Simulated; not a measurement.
**Run report: TaC47, geometry relaxation (part 1 of 3)**

- system: TaC47 (defect cell, 48 atoms in the cell)
- method: DFT PBE, scalar-relativistic, plane waves, PAW, spin-polarised

The structure derives from an entry of the Crystallography Open Database.

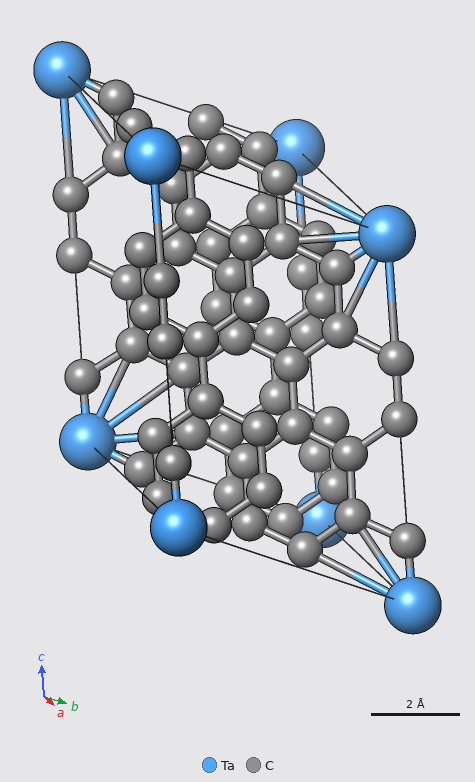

The input geometry (ball-and-stick view of the cell of the calculation, seen slightly off an axis). An atom can appear more than once, as a periodic image.

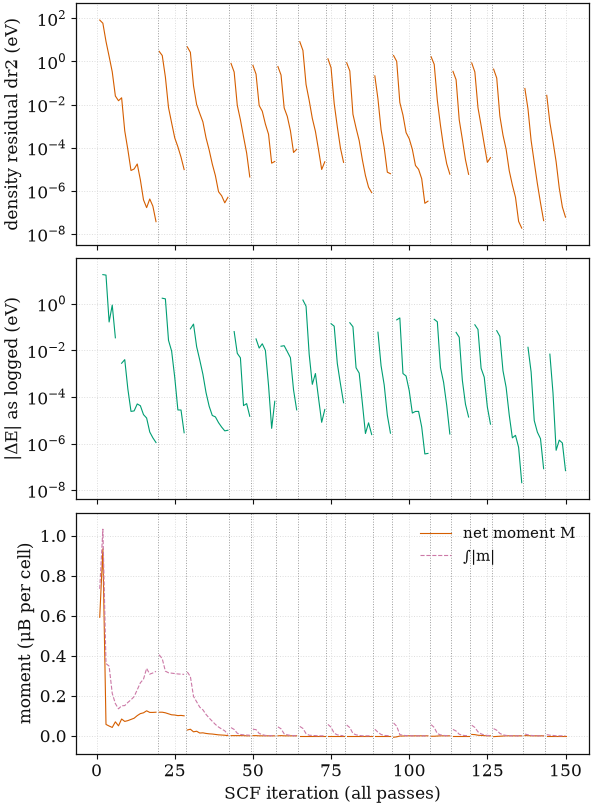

Convergence of the self-consistent field: density residual dr2, size of the energy change and magnetic moment against the SCF iteration. The dotted lines part the SCF passes of the relaxation: geometry steps, rejected trials and re-solves on a re-selected basis. The 17 passes take 6 to 19 iterations each, 150 in all. The net moment goes from 0.6 to 0.0 μB per cell, and ∫|m| falls to zero.

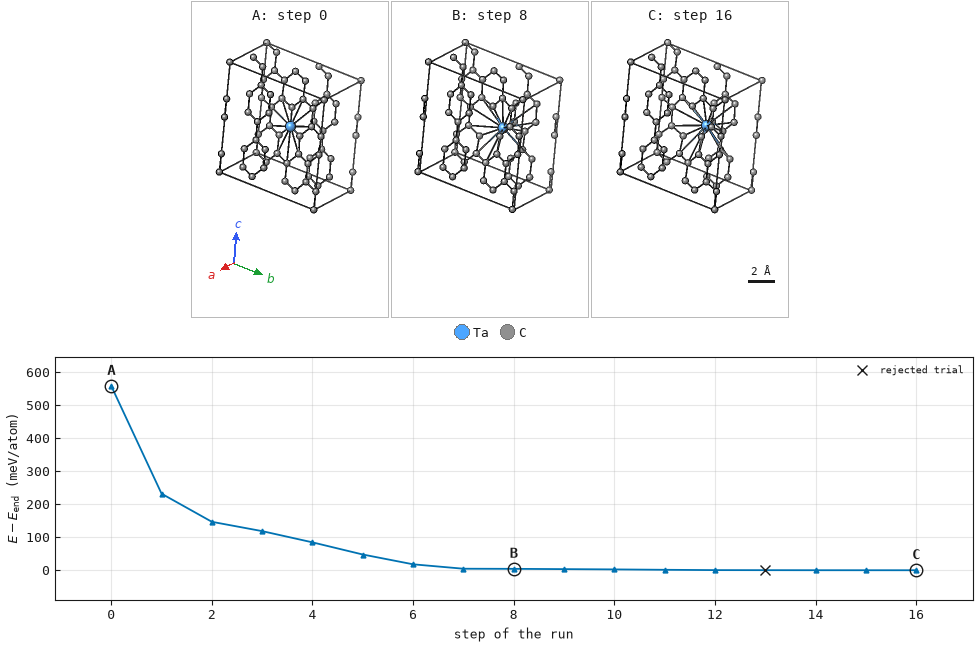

Frames of the relaxation (ball-and-stick view of the cell of the calculation (origin shifted), seen slightly off an axis) above the curves, on which the letters mark them (the first geometry is step 0 here and step 1 in the log).

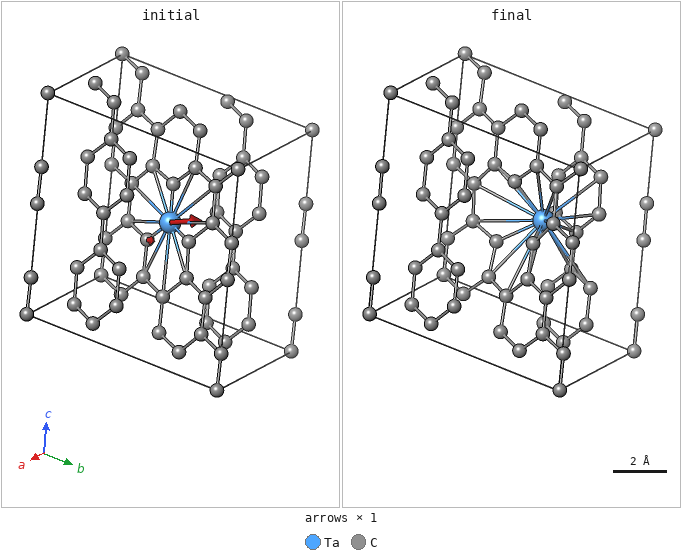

Before (left) and after (right) the relaxation, at one scale (ball-and-stick view of the cell of the calculation (origin shifted), seen slightly off an axis). The red arrows give the displacements, at true length. The largest move is that of Ta1, 1.33 Å. Largest moves by element: Ta 1.33 Å, C 0.35 Å. The cell stays as it was. Among the contacts that change: Ta1–C23 4.173 → 2.870 Å, Ta1–C47 3.689 → 2.392 Å, Ta1–C22 4.181 → 2.970 Å, Ta1–C13 3.370 → 2.392 Å. New bonds form: Ta1–C13 (3.37 → 2.39 Å), Ta1–C40 (3.69 → 2.85 Å), Ta1–C47 (3.69 → 2.39 Å). Among the angles that change: Ta1–C34–C8 176.4° → 148.2°, Ta1–C30–C7 179.2° → 161.2°, Ta1–C26–C2 177.9° → 160.1°. After 16 geometry steps the energy has fallen by 559 meV per atom. Largest force component: 43 eV/Å at the start, 0.025 eV/Å at the end. The line search rejected the trial step at point 13 (counted from 0) and went back. (Atoms are counted from 1 in the order of the input.)

These pictures come from the run below.

### Input
```yaml
crystal:
  lattice:
    - [3.705, -2.139083, -6.79]
    - [3.705, -2.139083, 6.79]
    - [-7.41, -4.278165, 0.0]
  atoms:
    - { symbol: Ta, position: [-0.0006705226, 0.0030583952, -0.0005726223], spin: 0.5 }
    - { symbol: C, position: [0.5, 0.5, 0.0] }
    - { symbol: C, position: [0.6656245037, 0.6691813391, 0.8323738845] }
    - { symbol: C, position: [0.1602524818, 0.1702188918, 0.8339903597] }
    - { symbol: C, position: [0.333333, 0.333334, 0.666667] }
    - { symbol: C, position: [0.8260152374, 0.830942025, 0.6640498638] }
    - { symbol: C, position: [0.0, 0.0, 0.5] }
    - { symbol: C, position: [0.5, 0.5, 0.5] }
    - { symbol: C, position: [0.666667, 0.666666, 0.333333] }
    - { symbol: C, position: [0.1751865422, 0.1677019939, 0.3341924894] }
    - { symbol: C, position: [0.3343337399, 0.3378246034, 0.1714979814] }
    - { symbol: C, position: [0.8324154618, 0.8279872524, 0.1647195663] }
    - { symbol: C, position: [0.75, 0.25, 0.0] }
    - { symbol: C, position: [0.25, 0.75, 0.0] }
    - { symbol: C, position: [0.416667, 0.916666, 0.833333] }
    - { symbol: C, position: [0.916667, 0.416666, 0.833333] }
    - { symbol: C, position: [0.083333, 0.583334, 0.666667] }
    - { symbol: C, position: [0.583333, 0.083334, 0.666667] }
    - { symbol: C, position: [0.75, 0.25, 0.5] }
    - { symbol: C, position: [0.25, 0.75, 0.5] }
    - { symbol: C, position: [0.416667, 0.916666, 0.333333] }
    - { symbol: C, position: [0.916667, 0.416666, 0.333333] }
    - { symbol: C, position: [0.083333, 0.583334, 0.166667] }
    - { symbol: C, position: [0.583333, 0.083334, 0.166667] }
    - { symbol: C, position: [0.1698913024, 0.1677272296, -0.0012001818], spin: 0.5 }
    - { symbol: C, position: [0.6674216394, 0.6713542129, 0.0039608595] }
    - { symbol: C, position: [0.8325995368, 0.8358550962, 0.8347156111], spin: 0.5 }
    - { symbol: C, position: [0.330834, 0.335833, 0.833333] }
    - { symbol: C, position: [0.4975, 0.502501, 0.666667] }
    - { symbol: C, position: [1.0017440163, 0.0023747591, 0.6644564049] }
    - { symbol: C, position: [0.164167, 0.169167, 0.5] }
    - { symbol: C, position: [0.664167, 0.669167, 0.5] }
    - { symbol: C, position: [0.830834, 0.835833, 0.333333] }
    - { symbol: C, position: [0.3254970896, 0.3320833714, 0.3345971607] }
    - { symbol: C, position: [0.4975, 0.502501, 0.166667] }
    - { symbol: C, position: [0.9990211079, -0.0003205998, 0.1724051345], spin: 0.5 }
    - { symbol: C, position: [0.580833, 0.085833, 0.0] }
    - { symbol: C, position: [0.080833, 0.585833, 0.0] }
    - { symbol: C, position: [0.2475, 0.752499, 0.833333] }
    - { symbol: C, position: [0.7475, 0.252499, 0.833333] }
    - { symbol: C, position: [0.914166, 0.419167, 0.666667] }
    - { symbol: C, position: [0.414166, 0.919167, 0.666667] }
    - { symbol: C, position: [0.580833, 0.085833, 0.5] }
    - { symbol: C, position: [0.080833, 0.585833, 0.5] }
    - { symbol: C, position: [0.2475, 0.752499, 0.333333] }
    - { symbol: C, position: [0.7475, 0.252499, 0.333333] }
    - { symbol: C, position: [0.914166, 0.419167, 0.166667] }
    - { symbol: C, position: [0.414166, 0.919167, 0.166667] }
magnetization:
  spin_polarized: true
basis:
  ecutwfc: 420
  fft_grid_basis: typed
kpoints:
  mp_grid: { grid: [2, 2, 2] }
hamiltonian:
  xc: pbe
  pseudopotentials: { kind: paw }
scf:
  occupations: { method: gaussian, width: 0.05 }
output:
  forces: true
  stress: false
  eigenvalues: false
  bader: false
  write_density: false
  volumetric_format: npy
  populations: true
relax:
  adjacent_minimum: "off"
  max_steps: 30
  f_tol: 0.05
```

Launch command:
```bash
dft run input.yaml --threads 4 --pin off --max-ram 10240MiB --backend cpu --events-out ev --progress --plain --runs-dir out
```

### The program's output
```
settings of this run that can trade accuracy for cost: output.eigenvalues: false. Do not mix this run's numbers with those of runs without the same settings; the input reference describes each key
Engine: dft, x86_64-unknown-linux-gnu
Pseudopotentials: kind: paw
Pseudopotential: Ta, paw, valence charge 13, recommended cutoff 420 eV (normal), Ta.paw
Pseudopotential: C, paw, valence charge 4, recommended cutoff 420 eV (normal), C.paw
Functional definition: PBE
  parameter kappa = 0.804
  parameter beta = 0.06672455060314922
  exchange = pbe_x(kappa = kappa, mu = beta*pi^2/3)
  correlation = pbe_c(beta = beta)
Crystal: 48 atoms, lattice volume = 430.502 Å³
Basis set: ecut = 420 eV, 8441 PW (Γ), exchange–correlation on 108×108×120 points (8 copies of the dense FFT grid, shifted against one another)
Bands: 150, of which v1, the nominal top of the filled ones, is band 101 counted from 1 (100 counted from 0)
Symmetry: 1 space group operations
Space group: P1 (ITA 1), of the structure as read, at distance tolerance 7.6e-5 Å
Magnetic group: BNS 1.1 (UNI 1), of the structure as read, at distance tolerance 7.6e-5 Å
k-points: 8
Non-local potential: Ta, projectors of the file, l = 0: 3, l = 1: 2, l = 2: 2, l = 3: 1
Non-local potential: C, projectors of the file, l = 0: 2, l = 1: 2, l = 2: 1
PAW form: soft (Blöchl's): semilocal exchange-correlation on the pseudo side does not see the compensation charge
PAW one-centre angular grid: Ta, 590 points (default); XC on 64 Gauss nodes
PAW one-centre angular grid: C, 110 points (default); XC on 64 Gauss nodes
Initial density: superposition of atomic densities (chi_scale 0.1, normalization cell, long waves kept (reshape's long-wave potential 0.22 eV rms))
Starting moments: Σ|m| = 2 μB on 4 of 48 sites
Initial wavefunctions: pseudopotential atomic-orbital guess
Functional: x = pbe(κ = 0.804, μ = 0.2195149727645171), c = pbe(β = 0.06672455060314922)
SCF iter   1: F=—  HF=-21657.013747 eV  |F-HF|=—  |Δ(HF+E_count)|=         —  Δρ=7.16e-2 (↑6.68e-2 ↓7.16e-2)  dr2=8.32e1  dr2_m=2.28e-1  M=0.592 μB ∫|m|=0.734 μB  β_m=0.30  ethr=3.10e-3  ⟨swp⟩=5.2  Hψ=10868  notcnv=0  defer=473
Mixer restart at iter 1: flushing history
preconditioner: auto → Kerker (q_TF=auto, 2.403 Å⁻¹)  [metal: Δε(μ)=0.004 eV  Ē_g=15.712 eV  σ=0.050 eV  W_gap=0.04  n_scr=94 (ndim 8)  ℏωp=24.9 eV  f_vac=0.000  D(μ)=22.24/eV (n_scr^D=192)]
spin=Collinear: Kerker preconditioning applied to the charge; magnetization (m = ρ↑ − ρ↓) channel mixes plain (no charge-response kernel on spin).
SCF iter   2: F=—  HF=-21674.855063 eV  |F-HF|=—  |Δ(HF+E_count)|=    1.78e1  Δρ=5.44e-2 (↑5.06e-2 ↓5.44e-2)  dr2=5.95e1  dr2_m=1.46e-1  M=0.934 μB ∫|m|=1.032 μB  β_m=0.65  ethr=3.10e-3  ⟨swp⟩=2.4  Hψ=4439  notcnv=0  defer=688
preconditioner: auto → Resta (q_TF=auto, 2.403 Å⁻¹)  ε∞=3.5  [insulator: Δε(μ)=0.090 eV  Ē_g=15.627 eV  σ=0.050 eV  W_gap=0.76  n_scr=94 (ndim 8)  ℏωp=24.9 eV  f_vac=0.000  D(μ)=8.61/eV (n_scr^D=46)  ε∞_Penn≈3.5]
spin=Collinear: Resta preconditioning applied to the charge; magnetization (m = ρ↑ − ρ↓) channel mixes plain (no charge-response kernel on spin).
SCF iter   3: F=—  HF=-21691.848036 eV  |F-HF|=—  |Δ(HF+E_count)|=    1.70e1  Δρ=2.00e-2 (↑2.00e-2 ↓1.38e-2)  dr2=8.54e0  dr2_m=2.30e-1  M=0.057 μB ∫|m|=0.361 μB  β_m=0.59  ethr=3.10e-3  ⟨swp⟩=4.2  Hψ=5474  notcnv=0  defer=680
SCF iter   4: F=—  HF=-21692.013311 eV  |F-HF|=—  |Δ(HF+E_count)|=   1.65e-1  Δρ=1.10e-2 (↑1.10e-2 ↓6.51e-3)  dr2=1.72e0  dr2_m=9.01e-2  M=0.049 μB ∫|m|=0.348 μB  β_m=0.79  ethr=3.10e-3  ⟨swp⟩=2.5  Hψ=3530  notcnv=0  defer=694
SCF iter   5: F=—  HF=-21692.889846 eV  |F-HF|=—  |Δ(HF+E_count)|=   8.77e-1  Δρ=3.94e-3 (↑3.94e-3 ↓3.32e-3)  dr2=3.31e-1  dr2_m=6.06e-3  M=0.042 μB ∫|m|=0.212 μB  β_m=0.80  ethr=8.56e-4  ⟨swp⟩=3.0  Hψ=4499  notcnv=0  defer=688
SCF iter   6: F=—  HF=-21692.924369 eV  |F-HF|=—  |Δ(HF+E_count)|=   3.45e-2  Δρ=1.17e-3 (↑1.10e-3 ↓1.17e-3)  dr2=2.50e-2  dr2_m=3.95e-4  M=0.070 μB ∫|m|=0.161 μB  β_m=0.83  ethr=1.65e-4  ⟨swp⟩=2.5  Hψ=3871  notcnv=0  defer=688
SCF iter   7: F=—  HF=-21692.932607 eV  |F-HF|=—  |Δ(HF+E_count)|=         —  Δρ=9.52e-4 (↑9.52e-4 ↓9.17e-4)  dr2=1.51e-2  dr2_m=6.28e-5  M=0.050 μB ∫|m|=0.135 μB  β_m=0.83  ethr=1.24e-5  ⟨swp⟩=2.0  Hψ=4097  notcnv=0  defer=688
Mixer restart at iter 7: flushing history
SCF iter   8: F=—  HF=-21692.935393 eV  |F-HF|=—  |Δ(HF+E_count)|=   2.79e-3  Δρ=1.17e-3 (↑1.08e-3 ↓1.17e-3)  dr2=2.07e-2  dr2_m=4.56e-5  M=0.084 μB ∫|m|=0.150 μB  β_m=0.56  ethr=7.49e-6  ⟨swp⟩=2.0  Hψ=3896  notcnv=0  defer=688
SCF iter   9: F=—  HF=-21692.931401 eV  |F-HF|=—  |Δ(HF+E_count)|=   3.99e-3  Δρ=2.32e-4 (↑1.53e-4 ↓2.32e-4)  dr2=6.03e-4  dr2_m=1.80e-5  M=0.072 μB ∫|m|=0.151 μB  β_m=0.81  ethr=7.49e-6  ⟨swp⟩=2.0  Hψ=3482  notcnv=0  defer=688
SCF iter  10: F=—  HF=-21692.931617 eV  |F-HF|=—  |Δ(HF+E_count)|=   2.16e-4  Δρ=8.15e-5 (↑8.15e-5 ↓6.64e-5)  dr2=8.05e-5  dr2_m=9.57e-6  M=0.076 μB ∫|m|=0.167 μB  β_m=0.76  ethr=3.00e-7  ⟨swp⟩=2.0  Hψ=3919  notcnv=0  defer=688
SCF iter  11: F=—  HF=-21692.931641 eV  |F-HF|=—  |Δ(HF+E_count)|=   2.39e-5  Δρ=6.56e-5 (↑6.56e-5 ↓4.12e-5)  dr2=8.79e-6  dr2_m=9.99e-6  M=0.082 μB ∫|m|=0.180 μB  β_m=0.88  ethr=4.01e-8  ⟨swp⟩=2.0  Hψ=3755  notcnv=0  defer=688
SCF iter  12: F=—  HF=-21692.931666 eV  |F-HF|=—  |Δ(HF+E_count)|=   2.51e-5  Δρ=6.17e-5 (↑4.87e-5 ↓6.17e-5)  dr2=1.03e-5  dr2_m=1.05e-5  M=0.088 μB ∫|m|=0.196 μB  β_m=0.94  ethr=4.37e-9  ⟨swp⟩=2.0  Hψ=3939  notcnv=0  defer=688
SCF iter  13: F=—  HF=-21692.931716 eV  |F-HF|=—  |Δ(HF+E_count)|=   5.00e-5  Δρ=8.05e-5 (↑2.44e-5 ↓8.05e-5)  dr2=1.76e-5  dr2_m=9.29e-6  M=0.101 μB ∫|m|=0.230 μB  β_m=0.97  ethr=4.37e-9  ⟨swp⟩=3.0  Hψ=4424  notcnv=0  defer=688
SCF iter  14: F=—  HF=-21692.931758 eV  |F-HF|=—  |Δ(HF+E_count)|=   4.18e-5  Δρ=4.73e-5 (↑2.67e-5 ↓4.73e-5)  dr2=3.22e-6  dr2_m=5.13e-6  M=0.111 μB ∫|m|=0.265 μB  β_m=0.22  ethr=4.37e-9  ⟨swp⟩=2.7  Hψ=4506  notcnv=0  defer=688
SCF iter  15: F=—  HF=-21692.931775 eV  |F-HF|=—  |Δ(HF+E_count)|=   1.74e-5  Δρ=2.87e-5 (↑2.63e-5 ↓2.87e-5)  dr2=3.81e-7  dr2_m=2.91e-6  M=0.115 μB ∫|m|=0.283 μB  β_m=0.81  ethr=1.60e-9  ⟨swp⟩=2.6  Hψ=4216  notcnv=0  defer=688
SCF iter  16: F=—  HF=-21692.931788 eV  |F-HF|=—  |Δ(HF+E_count)|=   1.24e-5  Δρ=2.26e-5 (↑2.26e-5 ↓2.19e-5)  dr2=1.66e-7  dr2_m=1.94e-6  M=0.125 μB ∫|m|=0.337 μB  β_m=0.93  ethr=1.90e-10  ⟨swp⟩=4.0  Hψ=6508  notcnv=0  defer=688
SCF iter  17: F=—  HF=-21692.931791 eV  |F-HF|=—  |Δ(HF+E_count)|=   3.12e-6  Δρ=1.61e-5 (↑1.61e-5 ↓6.95e-6)  dr2=4.19e-7  dr2_m=5.06e-7  M=0.117 μB ∫|m|=0.308 μB  β_m=0.95  ethr=8.24e-11  ⟨swp⟩=4.0  Hψ=6328  notcnv=0  defer=688
SCF iter  18: F=—  HF=-21692.931792 eV  |F-HF|=—  |Δ(HF+E_count)|=   1.75e-6  Δρ=1.03e-5 (↑1.03e-5 ↓4.38e-6)  dr2=1.94e-7  dr2_m=2.00e-7  M=0.117 μB ∫|m|=0.314 μB  β_m=0.98  ethr=8.24e-11  ⟨swp⟩=1.0  Hψ=7612  notcnv=0
SCF iter  19: F=-21692.931793 eV  HF=-21692.931793 eV  |F-HF|=2.63e-8  |Δ(HF+E_count)|=   1.10e-6  Δρ=2.07e-6 (↑2.07e-6 ↓1.09e-6)  dr2=3.72e-8  dr2_m=5.76e-9  M=0.118 μB ∫|m|=0.322 μB  ethr=8.24e-11  ⟨swp⟩=3.0  Hψ=5167  notcnv=0
SCF 1 converged in 19 iterations: F = -21692.931793 eV  dr2 = 3.72e-8
  greatest PAW one-centre occupation: 1.000 electrons in one spin orbital (limit 2), on the Ta atom at site 0 (counted from 0), in its partial waves of l = 1
relax step   1: F+E_penalty+E_count = -21692.93179347 eV  Δ(F+E_penalty+E_count) = +0.000e0 eV  max|allowed force component| = 4.321e1 eV/Å  Δτ_max = 0.0000 Å  (19 SCF iters, dr2 threshold 6.25e-5 eV, accepted)
Initial density: handed on by an earlier stage of this run
Starting moments: Σ|m| = 2 μB on 4 of 48 sites; this step starts from the density that it was given
Initial wavefunctions: those handed on with the density
iter 1 solved again at ethr=1.46e-3 eV; its pass at ethr=3.10e-3 eV (dr2=2.94e0 eV) is discarded
```

Run time: the run behind this (48 atoms in its input) took 5.8 min of wall time on 4 threads of Intel Xeon Platinum 8488C (Sapphire Rapids), with a peak memory of 2.2 GiB. The host was shared, and the program was a development build.
